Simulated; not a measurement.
# YGe2: one candidate structure, part 2 of 3

Where does YGe2 go from the start given, structure listed in a database for this formula (I4_1/amd, No. 141)?

DFT r2SCAN, scalar-relativistic, plane waves, PAW.

**3. Full relaxation**

input.yaml reads:

```yaml
crystal:
  lattice:
    - [-1.997516, 1.997516, 8.326114]
    - [1.997516, -1.997516, 8.326114]
    - [1.997516, 1.997516, -8.326114]
  atoms:
    - { symbol: "Y", position: [0.5, 0.5, 0.0] }
    - { symbol: "Y", position: [0.25, 0.75, 0.5] }
    - { symbol: Ge, position: [0.827986, 0.327986, 0.5] }
    - { symbol: Ge, position: [0.077986, 0.077986, 0.0] }
    - { symbol: Ge, position: [0.672014, 0.172014, 0.5] }
    - { symbol: Ge, position: [0.922014, 0.922014, 0.0] }
basis:
  ecutwfc: 500
kpoints:
  mp_grid: { grid: [14, 14, 14] }
hamiltonian:
  xc: r2scan
scf:
  occupations: { method: gaussian, width: 0.1 }
output:
  forces: true
  stress: true
  eigenvalues: true
relax:
  adjacent_minimum: "off"
  f_tol: 0.01
  max_steps: 80
  cell: { stress_tol: 0.05 }
```

Run with:

```console
$ dft run input.yaml --threads 4 --pin off --max-ram 10240MiB --backend cpu --events-out ev --progress --plain --runs-dir out
```

What it wrote:

```text
Warning: RAYON_NUM_THREADS=4 ignored (pool sized by the plan → 4); use --threads N
basis.fft_grid_basis auto: the FFT boxes are laid along the combinations [[1, 0, 1], [0, 1, 1], [0, 0, 1]] of the cell's own vectors, 3.995, 3.995 and 8.792 Å long. The dense box has 30×30×72 points. Along the cell's own vectors, as sized, it would have 72×72×72, 5.76 times as many. Of the 16 symmetry operations that the crystal satisfies within crystal.symmetry.tolerance (time reversal apart; of a slab, those that keep its plane) the dense box along the cell's own vectors carries 16, and the one as laid loses 14 of those. basis.fft_grid_basis: typed keeps the cell's own vectors: state it where this run's energies or levels are differenced outside the engine with another run's, or held beside a run that keeps those vectors.
Engine: dft, aarch64-unknown-linux-gnu
Pseudopotentials: kind: paw
Pseudopotential: Y, paw, valence charge 11, recommended cutoff 500 eV (meta_gga), Y.paw
Pseudopotential: Ge, paw, valence charge 14, recommended cutoff 500 eV (meta_gga), Ge.paw
Functional definition: r2SCAN
  parameter k0 = 0.174
  parameter k1 = 0.065
  parameter a1 = 4.9479
  exchange = r2scan_x(k0 = k0, k1 = k1, a1 = a1)
  correlation = r2scan_c
Crystal: 6 atoms, lattice volume = 132.887 Å³
Basis set: ecut = 500 eV, 3343 PW (Γ), FFT grids on a1+a3, a2+a3, a3, exchange–correlation on 120×120×288 points (64 copies of the dense FFT grid, shifted against one another)
Bands: 47, of which v1, the nominal top of the filled ones, is band 39 counted from 1 (38 counted from 0)
Symmetry: 16 space group operations
Space group: I41/amd (ITA 141), of the structure as read, at distance tolerance 5.1e-5 Å
k-points: 244 of 2744
Non-local potential: Y, projectors of the file, l = 0: 3, l = 1: 2, l = 2: 2, l = 3: 1
Non-local potential: Ge, projectors of the file, l = 0: 2, l = 1: 2, l = 2: 3, l = 3: 1
PAW form: soft (Blöchl's): semilocal exchange-correlation on the pseudo side does not see the compensation charge
PAW frozen core: Y, regenerated for the run's functional (the file was generated under x = pbe(κ = 0.804, μ = 0.2195149727645171), c = pbe(β = 0.06672455060314922))
PAW frozen core: Ge, regenerated for the run's functional (the file was generated under x = pbe(κ = 0.804, μ = 0.2195149727645171), c = pbe(β = 0.06672455060314922))
PAW one-centre angular grid: Y, 590 points (default); XC on 160 Gauss nodes
PAW one-centre angular grid: Ge, 590 points (default); XC on 160 Gauss nodes
Initial density: superposition of atomic densities (neutral atoms: chi_scale 0, normalization atom), corrected by the library's trained network
Initial wavefunctions: pseudopotential atomic-orbital guess
Functional: x = r2scan, c = r2scan; τ floored in thin density (d = 2e-4 eV/Å³)
SCF iter   1: F=—  HF=-24934.436521 eV  |F-HF|=—  |Δ(HF+E_count)|=         —  Δρ=7.59e-3  dr2=1.24e-1  dr2_τ=1.42e-2  ethr=1.77e-3  ⟨swp⟩=6.3  Hψ=39864  notcnv=0  defer=3
preconditioner: auto → Kerker (q_TF=auto, 2.496 Å⁻¹)  [metal: Δε(μ)=0.009 eV  Ē_g=21.499 eV  σ=0.100 eV  W_gap=0.05  n_scr=42 (ndim 8)  ℏωp=27.7 eV  f_vac=0.000  D(μ)=2.07/eV (n_scr^D=12)]
SCF iter   2: F=—  HF=-24934.505664 eV  |F-HF|=—  |Δ(HF+E_count)|=   6.91e-2  Δρ=4.44e-3  dr2=5.52e-2  dr2_τ=4.09e-4  ethr=1.60e-4  ⟨swp⟩=2.0  Hψ=23798  notcnv=0  defer=602
SCF iter   3: F=—  HF=-24934.499012 eV  |F-HF|=—  |Δ(HF+E_count)|=   6.65e-3  Δρ=2.19e-3  dr2=1.29e-2  dr2_τ=3.10e-4  ethr=7.08e-5  ⟨swp⟩=2.0  Hψ=12086  notcnv=0  defer=602
SCF iter   4: F=—  HF=-24934.497831 eV  |F-HF|=—  |Δ(HF+E_count)|=   1.18e-3  Δρ=5.41e-4  dr2=3.62e-4  dr2_τ=1.83e-5  ethr=1.65e-5  ⟨swp⟩=2.0  Hψ=14295  notcnv=0  defer=602
SCF iter   5: F=—  HF=-24934.498036 eV  |F-HF|=—  |Δ(HF+E_count)|=   2.05e-4  Δρ=1.57e-4  dr2=5.81e-5  dr2_τ=1.37e-6  ethr=4.64e-7  ⟨swp⟩=2.0  Hψ=15038  notcnv=0  defer=602
SCF iter   6: F=—  HF=-24934.498063 eV  |F-HF|=—  |Δ(HF+E_count)|=   2.70e-5  Δρ=4.28e-5  dr2=4.81e-6  dr2_τ=3.10e-8  ethr=7.45e-8  ⟨swp⟩=2.0  Hψ=15667  notcnv=0  defer=602
SCF iter   7: F=—  HF=-24934.498064 eV  |F-HF|=—  |Δ(HF+E_count)|=   5.11e-7  Δρ=1.01e-5  dr2=2.63e-7  dr2_τ=7.69e-9  ethr=6.16e-9  ⟨swp⟩=2.0  Hψ=13570  notcnv=0  defer=602
SCF iter   8: F=-24934.498064 eV  HF=-24934.498064 eV  |F-HF|=8.16e-9  |Δ(HF+E_count)|=   1.06e-7  Δρ=2.43e-6  dr2=9.72e-9  dr2_τ=1.67e-10  ethr=1.28e-10  ⟨swp⟩=9.7  Hψ=44814  notcnv=0
SCF 1 converged in 8 iterations: F = -24934.498064 eV  dr2 = 9.72e-9
relax step   1: F+E_penalty+E_count = -24934.49806373 eV  Δ(F+E_penalty+E_count) = +0.000e0 eV  max|allowed force component| = 3.437e-2 eV/Å  Δτ_max = 0.0000 Å  P = -1.639 GPa  Ω = 132.887 Å³  (8 SCF iters, dr2 threshold 1.00e-7 eV, accepted)
Crystal: 6 atoms, lattice volume = 128.778 Å³
Basis set: ecut = 500 eV, 3231 PW (Γ), FFT grids on a1+a3, a2+a3, a3, exchange–correlation on 120×120×288 points (64 copies of the dense FFT grid, shifted against one another)
Initial density: handed on by an earlier stage of this run
Initial wavefunctions: those handed on with the density
iter 1 solved again at ethr=1.25e-5 eV; its pass at ethr=3.10e-3 eV (dr2=9.77e-3 eV) is discarded
SCF iter   1: F=—  HF=-24934.473049 eV  |F-HF|=—  |Δ(HF+E_count)|=         —  Δρ=1.61e-3  dr2=9.79e-3  dr2_τ=1.91e-2  ethr=1.25e-5  ⟨swp⟩=1.1  Hψ=51573  notcnv=0
preconditioner: auto → Kerker (q_TF=auto, 2.510 Å⁻¹)  [metal: Δε(μ)=0.006 eV  Ē_g=21.315 eV  σ=0.100 eV  W_gap=0.03  n_scr=42 (ndim 8)  ℏωp=28.1 eV  f_vac=0.000  D(μ)=1.75/eV (n_scr^D=4)]
SCF iter   2: F=—  HF=-24934.510689 eV  |F-HF|=—  |Δ(HF+E_count)|=   3.76e-2  Δρ=9.13e-4  dr2=2.57e-3  dr2_τ=5.57e-5  ethr=1.25e-5  ⟨swp⟩=2.0  Hψ=22332  notcnv=0
SCF iter   3: F=—  HF=-24934.510327 eV  |F-HF|=—  |Δ(HF+E_count)|=   3.61e-4  Δρ=2.67e-4  dr2=2.02e-4  dr2_τ=6.30e-6  ethr=3.29e-6  ⟨swp⟩=2.0  Hψ=13706  notcnv=0
SCF iter   4: F=—  HF=-24934.510318 eV  |F-HF|=—  |Δ(HF+E_count)|=   9.29e-6  Δρ=1.10e-4  dr2=2.65e-5  dr2_τ=8.35e-7  ethr=2.59e-7  ⟨swp⟩=3.0  Hψ=20794  notcnv=0
SCF iter   5: F=—  HF=-24934.510325 eV  |F-HF|=—  |Δ(HF+E_count)|=   6.85e-6  Δρ=4.96e-5  dr2=4.53e-6  dr2_τ=1.41e-7  ethr=3.39e-8  ⟨swp⟩=2.0  Hψ=20500  notcnv=0
SCF iter   6: F=—  HF=-24934.510324 eV  |F-HF|=—  |Δ(HF+E_count)|=   6.18e-7  Δρ=2.00e-5  dr2=8.59e-7  dr2_τ=2.30e-8  ethr=5.80e-9  ⟨swp⟩=2.0  Hψ=20500  notcnv=0
SCF iter   7: F=-24934.510325 eV  HF=-24934.510325 eV  |F-HF|=2.77e-8  |Δ(HF+E_count)|=   3.09e-7  Δρ=5.44e-6  dr2=4.37e-8  dr2_τ=1.43e-9  ethr=7.69e-10  ⟨swp⟩=5.8  Hψ=42422  notcnv=0
SCF 2 converged in 7 iterations: F = -24934.510325 eV  dr2 = 4.37e-8
relax step   2: F+E_penalty+E_count = -24934.51032462 eV  Δ(F+E_penalty+E_count) = -1.226e-2 eV  max|allowed force component| = 9.714e-2 eV/Å  Δτ_max = 0.0012 Å  P = +0.739 GPa  Ω = 128.778 Å³  energy of the carried Pulay correction = +1.221e-3 eV  (7 SCF iters, dr2 threshold 6.00e-7 eV, accepted)
Crystal: 6 atoms, lattice volume = 129.965 Å³
Basis set: ecut = 500 eV, 3295 PW (Γ), FFT grids on a1+a3, a2+a3, a3, exchange–correlation on 120×120×288 points (64 copies of the dense FFT grid, shifted against one another)
iter 1 solved again at ethr=2.69e-6 eV; its pass at ethr=3.10e-3 eV (dr2=2.10e-3 eV) is discarded
SCF iter   1: F=—  HF=-24934.510877 eV  |F-HF|=—  |Δ(HF+E_count)|=         —  Δρ=7.90e-4  dr2=2.13e-3  dr2_τ=2.74e-3  ethr=2.69e-6  ⟨swp⟩=2.1  Hψ=53174  notcnv=0
preconditioner: auto → Kerker (q_TF=auto, 2.506 Å⁻¹)  [metal: Δε(μ)=0.006 eV  Ē_g=21.351 eV  σ=0.100 eV  W_gap=0.04  n_scr=42 (ndim 8)  ℏωp=28.0 eV  f_vac=0.000  D(μ)=1.84/eV (n_scr^D=4)]
SCF iter   2: F=—  HF=-24934.515339 eV  |F-HF|=—  |Δ(HF+E_count)|=   4.46e-3  Δρ=4.32e-4  dr2=5.84e-4  dr2_τ=8.09e-6  ethr=2.69e-6  ⟨swp⟩=2.0  Hψ=20994  notcnv=0
SCF iter   3: F=—  HF=-24934.515238 eV  |F-HF|=—  |Δ(HF+E_count)|=   1.00e-4  Δρ=1.46e-4  dr2=7.27e-5  dr2_τ=1.24e-6  ethr=7.48e-7  ⟨swp⟩=2.0  Hψ=13408  notcnv=0
SCF iter   4: F=—  HF=-24934.515228 eV  |F-HF|=—  |Δ(HF+E_count)|=   1.04e-5  Δρ=6.69e-5  dr2=1.09e-5  dr2_τ=2.23e-7  ethr=9.32e-8  ⟨swp⟩=3.0  Hψ=20707  notcnv=0
SCF iter   5: F=—  HF=-24934.515229 eV  |F-HF|=—  |Δ(HF+E_count)|=   7.72e-7  Δρ=2.45e-5  dr2=8.21e-7  dr2_τ=8.04e-8  ethr=1.40e-8  ⟨swp⟩=2.0  Hψ=20501  notcnv=0
SCF iter   6: F=-24934.515229 eV  HF=-24934.515229 eV  |F-HF|=7.84e-8  |Δ(HF+E_count)|=   1.89e-7  Δρ=9.99e-6  dr2=1.82e-7  dr2_τ=4.44e-9  ethr=7.69e-10  ⟨swp⟩=5.7  Hψ=41912  notcnv=0
SCF 3 converged in 6 iterations: F = -24934.515229 eV  dr2 = 1.82e-7
relax step   3: F+E_penalty+E_count = -24934.51522899 eV  Δ(F+E_penalty+E_count) = -4.904e-3 eV  max|allowed force component| = 2.253e-2 eV/Å  Δτ_max = 0.0053 Å  P = -0.039 GPa  Ω = 129.965 Å³  energy of the carried Pulay correction = +8.644e-4 eV  (6 SCF iters, dr2 threshold 6.00e-7 eV, accepted)
Crystal: 6 atoms, lattice volume = 129.897 Å³
iter 1 solved again at ethr=2.33e-8 eV; its pass at ethr=3.10e-3 eV (dr2=1.82e-5 eV) is discarded
SCF iter   1: F=—  HF=-24934.515276 eV  |F-HF|=—  |Δ(HF+E_count)|=         —  Δρ=1.23e-4  dr2=1.97e-5  dr2_τ=6.86e-5  ethr=2.33e-8  ⟨swp⟩=3.0  Hψ=55018  notcnv=0
preconditioner: auto → Kerker (q_TF=auto, 2.506 Å⁻¹)  [metal: Δε(μ)=0.010 eV  Ē_g=21.339 eV  σ=0.100 eV  W_gap=0.06  n_scr=42 (ndim 8)  ℏωp=28.0 eV  f_vac=0.000  D(μ)=1.81/eV (n_scr^D=4)]
SCF iter   2: F=—  HF=-24934.515385 eV  |F-HF|=—  |Δ(HF+E_count)|=   1.09e-4  Δρ=8.20e-5  dr2=7.88e-6  dr2_τ=8.38e-8  ethr=2.33e-8  ⟨swp⟩=2.0  Hψ=21003  notcnv=0
SCF iter   3: F=—  HF=-24934.515386 eV  |F-HF|=—  |Δ(HF+E_count)|=   2.95e-7  Δρ=1.89e-5  dr2=1.22e-6  dr2_τ=3.75e-8  ethr=1.01e-8  ⟨swp⟩=2.0  Hψ=13391  notcnv=0
SCF iter   4: F=—  HF=-24934.515385 eV  |F-HF|=—  |Δ(HF+E_count)|=   1.03e-7  Δρ=1.46e-5  dr2=2.76e-7  dr2_τ=4.92e-9  ethr=1.57e-9  ⟨swp⟩=2.7  Hψ=18873  notcnv=0
SCF iter   5: F=—  HF=-24934.515386 eV  |F-HF|=—  |Δ(HF+E_count)|=   4.07e-8  Δρ=7.48e-6  dr2=8.33e-8  dr2_τ=1.31e-9  ethr=3.54e-10  ⟨swp⟩=2.0  Hψ=20413  notcnv=0
SCF iter   6: F=-24934.515386 eV  HF=-24934.515386 eV  |F-HF|=3.62e-9  |Δ(HF+E_count)|=   5.76e-9  Δρ=2.38e-6  dr2=8.25e-9  dr2_τ=1.27e-10  ethr=4.07e-11  ⟨swp⟩=4.1  Hψ=34454  notcnv=0
SCF 4 converged in 6 iterations: F = -24934.515386 eV  dr2 = 8.25e-9
relax step   4: F+E_penalty+E_count = -24934.51538553 eV  Δ(F+E_penalty+E_count) = -1.565e-4 eV  max|allowed force component| = 3.199e-3 eV/Å  Δτ_max = 0.0017 Å  P = -0.012 GPa  Ω = 129.897 Å³  energy of the carried Pulay correction = +8.849e-4 eV  (6 SCF iters, dr2 threshold 3.17e-8 eV, accepted)
Basis set: ecut = 500 eV, 3295 PW (Γ), FFT grids on a1+a3, a2+a3, a3, exchange–correlation on 120×120×256 points (64 copies of the dense FFT grid, shifted against one another)
Initial wavefunctions: pseudopotential atomic-orbital guess (no wavefunctions were taken with the density)
iter 1 solved again at ethr=2.40e-8 eV; its pass at ethr=3.10e-3 eV (dr2=1.87e-5 eV) is discarded
SCF iter   1: F=—  HF=-24934.514536 eV  |F-HF|=—  |Δ(HF+E_count)|=         —  Δρ=2.91e-5  dr2=1.39e-7  dr2_τ=9.86e-7  ethr=2.40e-8  ⟨swp⟩=4.1  Hψ=71030  notcnv=0
preconditioner: auto → Kerker (q_TF=auto, 2.506 Å⁻¹)  [metal: Δε(μ)=0.010 eV  Ē_g=21.339 eV  σ=0.100 eV  W_gap=0.06  n_scr=42 (ndim 8)  ℏωp=28.0 eV  f_vac=0.000  D(μ)=1.80/eV (n_scr^D=4)]
SCF iter   2: F=—  HF=-24934.514536 eV  |F-HF|=—  |Δ(HF+E_count)|=   2.41e-7  Δρ=1.82e-5  dr2=9.85e-8  dr2_τ=3.87e-8  ethr=1.79e-10  ⟨swp⟩=2.0  Hψ=20996  notcnv=0
SCF iter   3: F=—  HF=-24934.514536 eV  |F-HF|=—  |Δ(HF+E_count)|=   1.01e-7  Δρ=5.69e-6  dr2=1.22e-8  dr2_τ=3.70e-9  ethr=1.26e-10  ⟨swp⟩=2.3  Hψ=16721  notcnv=0
SCF iter   4: F=—  HF=-24934.514536 eV  |F-HF|=—  |Δ(HF+E_count)|=   3.25e-9  Δρ=8.81e-7  dr2=8.96e-10  dr2_τ=5.24e-11  ethr=1.57e-11  ⟨swp⟩=2.0  Hψ=20495  notcnv=0
SCF iter   5: F=—  HF=-24934.514536 eV  |F-HF|=—  |Δ(HF+E_count)|=  7.24e-10  Δρ=2.05e-7  dr2=1.22e-10  dr2_τ=1.55e-12  ethr=1.15e-12  ⟨swp⟩=2.0  Hψ=20496  notcnv=0
SCF iter   6: F=-24934.514536 eV  HF=-24934.514536 eV  |F-HF|=1.46e-11  |Δ(HF+E_count)|=  4.73e-11  Δρ=7.35e-8  dr2=1.62e-11  dr2_τ=1.62e-13  ethr=1.00e-12  ⟨swp⟩=4.3  Hψ=36186  notcnv=0
SCF 5 converged in 6 iterations: F = -24934.514536 eV  dr2 = 1.62e-11
relax step   5: F+E_penalty+E_count = -24934.51453611 eV  Δ(F+E_penalty+E_count) = +8.494e-4 eV  max|allowed force component| = 3.231e-3 eV/Å  Δτ_max = 0.0000 Å  P = -0.016 GPa  Ω = 129.897 Å³  stress off target by 2.63e-2 GPa  SCF on the basis re-selected at this cell (its energy is not comparable with the rows above)  (6 SCF iters)
basis re-selected at this cell: Δ(F+E_penalty+E_count) = +8.494e-4 eV, ΔP = -0.004 GPa vs the last step (what re-selecting the basis moved, of the pressure what is left beyond the Pulay correction that the steps carried, after the strain that the cell walked since its last selection, with what the two solves' SCF thresholds leave and, on support functions, any second-order correction that the steps lacked; it is no measure of the basis error at this ecutwfc). The dense FFT grid was sized anew with the basis: this SCF ran on 30×30×64 points, the steps before it on 30×30×72, so part of this shift can come from that change (see relax.cell in the input reference). This SCF's stress stands 2.63e-2 GPa from its target on what of the cell is left free (relax.cell.stress_tol is 5.00e-2 GPa) and its largest allowed force component is 3.23e-3 eV/Å (relax.f_tol is 1.00e-2 eV/Å): within both
SCF converged after 6 iterations
Free energy (F): -24934.514536 eV
Harris-Foulkes:  -24934.514536 eV  (|F-HF|=1.46e-11)
Internal energy: -24934.505517 eV  (E = F + TS)
E sigma→0 (E₀):  -24934.510027 eV
Entropy (-TS):   -0.009019 eV (-1.503 meV/atom)
Fermi energy:    11.480099 eV
--- Per-component energies (eV) ---
  E_band       = -690.230842
  E_kinetic    = 1056.218917
  E_local      = -10452.659053  (includes V_loc(G=0)·N_el)
  E_nonlocal   = 1774.500156
  E_hartree    = 4502.614268
  E_xc         = -616.233130
  E_vxc        = -721.383004  (∫ρ·V_xc dr)
  E_paw        = -13814.524957  (= ΣΔE_a)
  E_vpaw       = -1392.148815  (= ΣTr[D̂ρ^β])
  E_aug_tail   = 0.000079  (compensation charges beyond the density's cutoff)
  E_vtau       = 40.012359  (kinetic-family band-sum trace: ∫τ·v_τ [+ j·A + Jᵃ·Aᵃ] dr)
  E_ewald      = -7379.770828
  E_core_change = -4.650970  (= ΣΔE_core)
  E_smearing   = -0.009019  (= −TS)
  E_closure    = 0.000000  (closes the sum)
  Σ components = -24934.514536   (vs F -24934.514536, Δ=0.00e0)
--- Forces (eV/Å), atoms counted from 1 ---
  atom   1  Y      0.00000000     0.00000000     0.00000000
  atom   2  Y      0.00000000     0.00000000     0.00000000
  atom   3  Ge     0.00000000     0.00000000     0.00323099
  atom   4  Ge    -0.00000000     0.00000000     0.00323099
  atom   5  Ge     0.00000000     0.00000000    -0.00323099
  atom   6  Ge     0.00000000     0.00000000    -0.00323099
  max |Σ_I F_I| component: 4.36e-17 eV/Å
--- Stress (GPa, compression-positive) ---
       -0.010705       0.000000       0.000000
        0.000000      -0.010705       0.000000
        0.000000      -0.000000      -0.026337
  P = ⅓ Tr σ = -0.0159 GPa (-0.159 kbar)
--- Band table (eV; the first three rows and the last of 244) ---
  k-point 0: bands = ["-33.1860", "-33.1842", "-13.9192", "-13.9192", "-13.9131", "-13.7965", "-13.7834", "-13.7462", "-13.7462", "-13.7322", "-13.7213", "-13.7154", "-13.7122", "-13.6860", "-13.6860", "-13.6270", "-13.6263", "-13.6248", "-13.6248", "-13.6181", "-13.6076", "-13.5986", "-12.6322", "-12.5682", "-12.4376", "-12.4376", "-12.4356", "-12.4356", "-1.1768", "0.5549", "1.9038", "7.4764", "7.6025", "9.0063", "9.0063", "9.8411", "9.8411", "10.7374", "11.0167", "12.0814", "13.3156", "13.3156", "13.4677", "13.4677", "13.4810", "14.0810", "14.3185"]
  k-point 1: bands = ["-33.1853", "-33.1836", "-13.9201", "-13.9184", "-13.9077", "-13.7971", "-13.7795", "-13.7495", "-13.7473", "-13.7317", "-13.7262", "-13.7176", "-13.7147", "-13.6835", "-13.6815", "-13.6328", "-13.6320", "-13.6216", "-13.6195", "-13.6169", "-13.6071", "-13.5985", "-12.6297", "-12.5679", "-12.4454", "-12.4429", "-12.4427", "-12.4407", "-1.0866", "0.6080", "1.9758", "7.2496", "7.5365", "8.5137", "9.1517", "9.4854", "9.6010", "10.9912", "11.2562", "12.4052", "12.7595", "12.8494", "13.5644", "13.6415", "13.8542", "14.4693", "14.7147"]
  k-point 2: bands = ["-33.1833", "-33.1818", "-13.9191", "-13.9159", "-13.8963", "-13.7990", "-13.7690", "-13.7584", "-13.7526", "-13.7344", "-13.7314", "-13.7225", "-13.7207", "-13.6776", "-13.6744", "-13.6389", "-13.6385", "-13.6225", "-13.6136", "-13.6136", "-13.6057", "-13.5981", "-12.6220", "-12.5665", "-12.4659", "-12.4618", "-12.4570", "-12.4550", "-0.8304", "0.7694", "2.1486", "6.6028", "7.6485", "7.6494", "8.7922", "9.1804", "9.2227", "11.4697", "11.6802", "11.7002", "11.8728", "13.6352", "13.7346", "14.1088", "14.2851", "14.4131", "14.7423"]
  k-point 243: bands = ["-33.1851", "-33.1851", "-13.9196", "-13.9196", "-13.8792", "-13.8792", "-13.7287", "-13.7287", "-13.7274", "-13.7274", "-13.7170", "-13.7170", "-13.7135", "-13.7135", "-13.6806", "-13.6806", "-13.6224", "-13.6224", "-13.6156", "-13.6156", "-13.5981", "-13.5981", "-12.6003", "-12.6003", "-12.4454", "-12.4454", "-12.4280", "-12.4280", "-0.6070", "-0.6070", "4.0475", "4.0475", "9.0127", "9.0127", "9.8424", "9.8424", "10.3622", "10.3622", "12.0404", "12.0404", "13.1180", "13.1180", "13.5759", "13.5759", "13.7454", "13.7454", "14.1953"]
--- Relaxed structure (4 steps of the walk, 4 accepted, 1 SCFs on fresh bases) ---
  F+E_penalty+E_count = -24934.51453611 eV   max|allowed force component| = 3.231e-3 eV/Å   (the final SCF, on the basis selected at the relaxed cell)
  cell:  # Å, volume = 129.8969 Å³
    - [-1.9848874570013895, 1.9848874570013895, 8.242653434176956]
    - [1.9848874570013895, -1.9848874570013895, 8.242653434176956]
    - [1.9848874570013895, 1.9848874570013895, -8.242653434176956]
  atoms:
    - { symbol: Y, position: [0.5, 0.5, 1.0321959280873907e-34] }
    - { symbol: Y, position: [0.25, 0.75, 0.5] }
    - { symbol: Ge, position: [0.8283358003415477, 0.3283358003415478, 0.5] }
    - { symbol: Ge, position: [0.0783358003415478, 0.0783358003415478, -1.1905802348705005e-34] }
    - { symbol: Ge, position: [0.6716641996584523, 0.17166419965845217, 0.49999999999999994] }
    - { symbol: Ge, position: [0.9216641996584521, 0.9216641996584521, -1.9575312189875256e-34] }
```

Wall time 4 min (4 threads of Arm Neoverse V1, shared host); peak memory 1.7 GiB.

Relaxation path:

```csv
step,E - E(step 1) (eV/cell),largest force component (eV/Å),pressure (GPa),volume (Å³)
1,0.0000,0.0344,-1.64,132.89
2,-0.0123,0.0971,0.74,128.78
3,-0.0172,0.0225,-0.04,129.97
4,-0.0173,0.0032,-0.01,129.90
5,-0.0165,0.0032,-0.02,129.90
```

Step 1 is the start. Step 5 repeats the geometry before it on a plane-wave basis chosen anew for that cell, so its energy need not be comparable with the rows above.

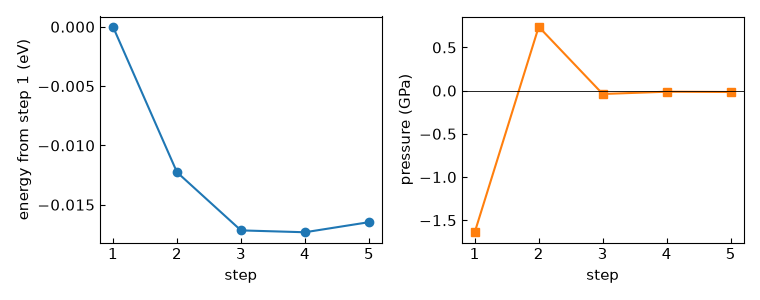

Energy and pressure along the relaxation.

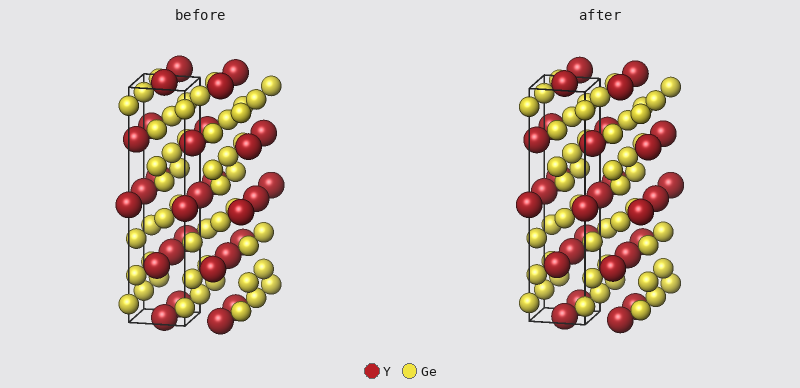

Before and after, at one scale.

Lengths and angles in the start's conventional setting:

|  | before | after | change |
| --- | --- | --- | --- |
| a (Å) | 3.995 | 3.970 | -0.6 % |
| b (Å) | 3.995 | 3.970 | -0.6 % |
| c (Å) | 16.652 | 16.485 | -1.0 % |
| volume (Å³/atom) | 22.15 | 21.65 | -2.3 % |
| shortest distance (Å) | 2.538 | 2.511 | -1.1 % |
| space group (0.01 Å) | I4_1/amd | I4_1/amd | same |

Forces and stress were held to the start's 16 operations: a distortion of lower symmetry was not tested.

[end of part 2 of 3]
